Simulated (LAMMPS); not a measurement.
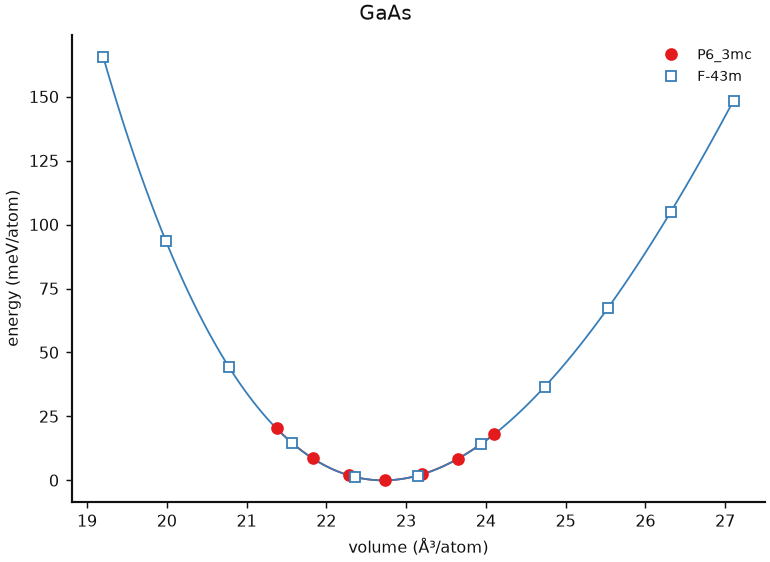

The picture above shows the energy against volume, with one curve for each structure, for GaAs. Each energy curve has its own zero, so the curves don't rank the structures.

How it was computed, with LAMMPS 22 Jul 2025 update 4: interatomic potential or force field; energies at scaled volumes of the given cell, shape and fractions fixed unless a setting frees them, counted from the fit's minimum, third-order Birch-Murnaghan fit.

- method: analytic-bond-order
- potentials: GaAs.bop.table

Caveats: shape and atomic fractions are frozen while scaling, which makes layered, chain and framework solids too stiff.

Run times: of two timed runs behind this, the shorter took 0.14 s of wall time and the longer 0.22 s, on one thread of Arm Neoverse V2 or Intel Xeon 6975P-C (Granite Rapids). The hosts were shared with other jobs, which can slow a run.
